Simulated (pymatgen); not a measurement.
# BiSBr: powder lines of still and of vibrating atoms

BiSBr in the orthorhombic space group Pnma, a = 8.020 Å, b = 4.010 Å and c = 9.700 Å. The lines were computed for Cu Kα₁ radiation (1.5406 Å) by kinematic theory, once with the atoms at rest and then with B factors that average 0.79 Å², 1.57 Å² and 3.15 Å². Each pattern is scaled to its strongest line; the right panel compares each line with its height for atoms at rest, relative to the line at the lowest angle.

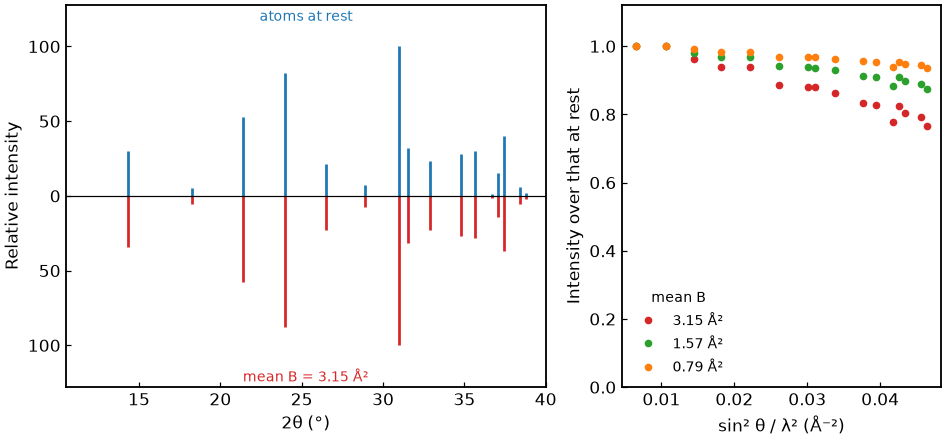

Thermal motion leaves every line where it is and weakens it by exp(−2B sin² θ/λ²), the more the higher the angle. (104) at 38.76°, the line at the highest angle that all runs share, keeps 77 % of its intensity when B averages 3.15 Å², measured against (101) at 14.32°. The formula with that mean B gives 78 %.

Measured cost of the runs behind these results (pymatgen, X-ray powder pattern, BiSBr): 4 runs, 1.5 to 1.6 s each, on 1 thread of Arm Neoverse V1, shared host.
